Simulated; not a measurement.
# Mg3Cd: unfolded bands, part 2 of 2

Aim: the bands of Mg3Cd unfolded onto the small cell's zone, to see what the superstructure does to them. Spin–orbit coupling is left out of the bands unless a step names it.

DFT, LDA, plane-wave PAW, default files, scalar-relativistic.

So far: The starting structure; Effective bands.

## Step 2: Effective bands (continued)

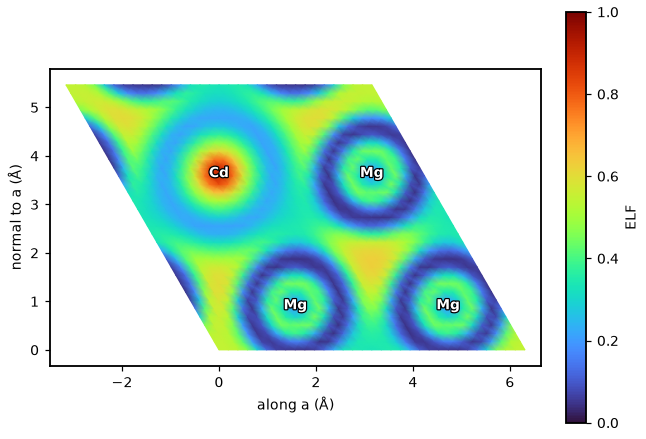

ELF in the ab plane at fractional z = 0.250, with atoms of Cd and Mg within 0.2 Å of it. It is the smooth field of the valence electrons, not physical close to the nuclei.

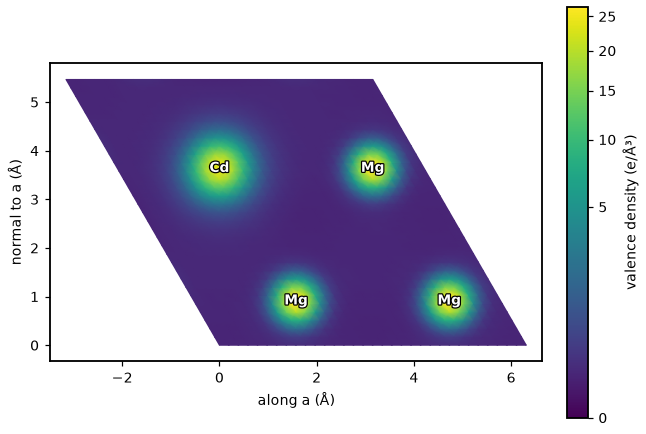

Valence density in the ab plane at fractional z = 0.250, with atoms of Cd and Mg within 0.2 Å of it. It is the smooth field of the valence electrons, not physical close to the nuclei. The colour scale is stretched toward low values.

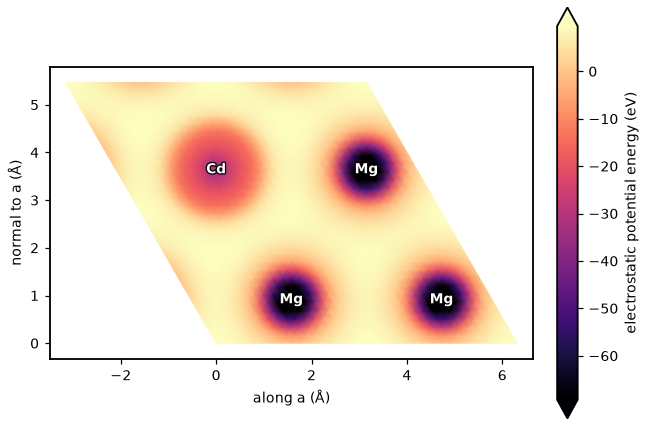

Electrostatic potential energy in the ab plane at fractional z = 0.250, with atoms of Cd and Mg within 0.2 Å of it. With pseudopotentials it is smooth inside the atoms' cores, unlike the true potential.

The spectra weight each projected shell by its atomic cross section (Dirac–Hartree–Slater) and angular factor, for linear light with the analyser at 0° from the polarisation. Broadening, on top of any smearing of the DOS itself: a Gaussian of 0.15 eV and a Lorentzian of 0.2 eV plus 0.03 times the binding energy (full widths), Fermi edge at 20 K. Curves are cut 10 eV under the photon energy, above any shell that the free atom's threshold puts out of reach, or at the lower edge of the window: 10.4 eV at 21.2 eV, 10.4 eV at 60 eV, 10.4 eV at 900 eV, 10.4 eV at 1486.7 eV and 10.4 eV at 5414.7 eV. A star in tables and legends marks shells that hold the states left over by the projection (12.2 % of the filled ones), a stand-in for orbitals that the files don't project on. Dipole terms alone, which is rough above 3 keV; no background, satellites or final-state effects.

Share of each shell in the spectrum's area (%), by photon energy:

| shell | 21.2 eV | 60 eV | 900 eV | 1486.7 eV | 5414.7 eV |
| --- | --- | --- | --- | --- | --- |
| Cd 5s | 0.2 | 0.3 | 1.9 | 2.8 | 14.2 |
| Cd 5p* | 2.4 | 0.0 | 0.2 | 0.3 | 0.9 |
| Cd 4d | 82.0 | 97.6 | 94.6 | 93.2 | 77.7 |
| Mg 3s | 14.9 | 1.7 | 3.2 | 3.6 | 7.2 |

Cross sections used, in Mb an electron:

```csv
shell,21.2 eV,60 eV,900 eV,1486.7 eV,5414.7 eV
Cd 5s,0.0084,0.029,8.8e-4,3.6e-4,3.2e-5
Cd 5p*,0.15,0.0089,3.1e-4,1.2e-4,7.1e-6
Cd 4d,0.96,2.1,0.0091,0.0026,4.5e-5
Mg 3s,0.12,0.058,5.7e-4,1.8e-4,6.3e-6
```

States with weight above 0.08 nearest the zero at Γ of the zone, within the window kept, -8.9 to 2.2 eV (levels that the program groups as degenerate share a row):

```csv
E (eV),"weight, total"
-8.88,0.28
-8.80,0.48
-8.79,0.50
-8.78,0.50
-8.77,0.25
-8.72,0.47
-7.65,0.98
-3.33,0.15
-1.85,0.99
-0.86,0.80
```

States with weight above 0.08 nearest the zero at M of the zone, within the window kept, -8.9 to 2.2 eV (levels that the program groups as degenerate share a row):

```
E (eV)  weight, total
 -8.88           0.24
 -8.80           0.51
 -8.79           0.50
 -8.78           0.50
 -8.77           0.25
 -8.72           0.51
 -3.33           0.28
 -2.49           0.33
 -2.35           0.66
 -2.08           0.66
```

States with weight above 0.08 nearest the zero at K of the zone, within the window kept, -8.9 to 2.2 eV (levels that the program groups as degenerate share a row):

```csv
E (eV),"weight, total"
-8.82,0.28
-8.77,0.47
-8.76,0.51
-8.73,0.24
-8.70,0.23
-0.94,0.83
-0.94,0.83
-0.62,0.96
0.54,0.15
0.54,0.15
```

States with weight above 0.08 nearest the zero at A of the zone, within the window kept, -8.9 to 2.2 eV (levels that the program groups as degenerate share a row):

```
E (eV)  weight, total
 -8.84           0.92
 -8.78           0.54
 -8.71           1.02
 -6.13           1.93
  0.06           0.10
```

At this lattice the functional leaves a pressure of -3.3 GPa, which narrows the bands against the functional's own equilibrium. At the Fermi level the DOS is 2.43 states/eV a cell.

## Step 3: Outcome

```yaml
least_gap_of_the_main_run_on_its_meshes_and_path: under 0.05 eV or none
weight_of_the_stored_levels_near_the_edges_6_ev_each_way_at_most_held_by_levels_of_under_half_a_state: 15 %, in 4.7 levels a point
strongest_listed_peak_within_13_ev_of_the_zero_at_1486p7_ev: 8.8 eV binding, mostly Cd 4d
strongest_listed_peak_within_13_ev_of_the_zero_at_21p2_ev: 8.8 eV binding, mostly Cd 4d
cd_4d_centre_of_the_filled_part: -8.75 eV (10.0 states an atom)
```

In Mg3Cd, 71 % of the unfolded weight of the stored levels near the edges (6 eV each way at most) lies in levels of weight 0.8 or more, which follow one band of the small cell, and 15 % in levels under 0.5; close or degenerate levels can share a band's weight without a visible splitting, and the cell has no clear gap on its mesh. At 21.2 eV the valence spectrum has its highest listed peak within 9.95 eV at 8.8 eV (Cd 4d). At 1486.7 eV the valence spectrum has its highest listed peak within 9.95 eV at 8.8 eV (Cd 4d). The shell named is the one with most of the intensity, cross sections included, not always the one with most states there. In the main run, from 1486.7 eV towards hard X-rays the Cd 5s share grows by 11 points, as its cross section falls more slowly with photon energy than those of the shells it gains on. Semilocal functionals put filled localised shells such as Cd 4d too near the top of the filled states. Spin–orbit coupling is left out, which matters for the heavy atoms here. The small cell is a construct: the lattice that results if the sites told apart by the superstructure are taken as alike. No such crystal need exist. Point labels of the unfolded spectra are those of the small cell's ideal zone; band tables of other cells use their own zones, and a strained cell shifts the points a little. In an ordered cell, fractional weights come from the new period, which folds the small cell's bands onto each other and mixes them.

Cost of the run (SCF, states at listed k-points, bands and DOS, LDA, Mg3Cd, 8 atoms, k-mesh 6×6×8, cutoff 420 eV, dense mesh 12×12×10): 29 s of wall time on 4 threads of Arm Neoverse V1, shared host.

[Logs are printed without paths, hosts, clocks, repeated set-up lines and the standing remarks that a program may print on its own settings, such as how far it seeks lower states.]

[Hosts, paths, dates, database ids (printed as entryN), source tags and the programs' standing remarks are cut or masked in the printed files.]

[Maps of the electrostatic potential energy from the program leave out the sawtooth potential of an applied field or a dipole correction, so their vacuum need not be flat; work functions include it.]
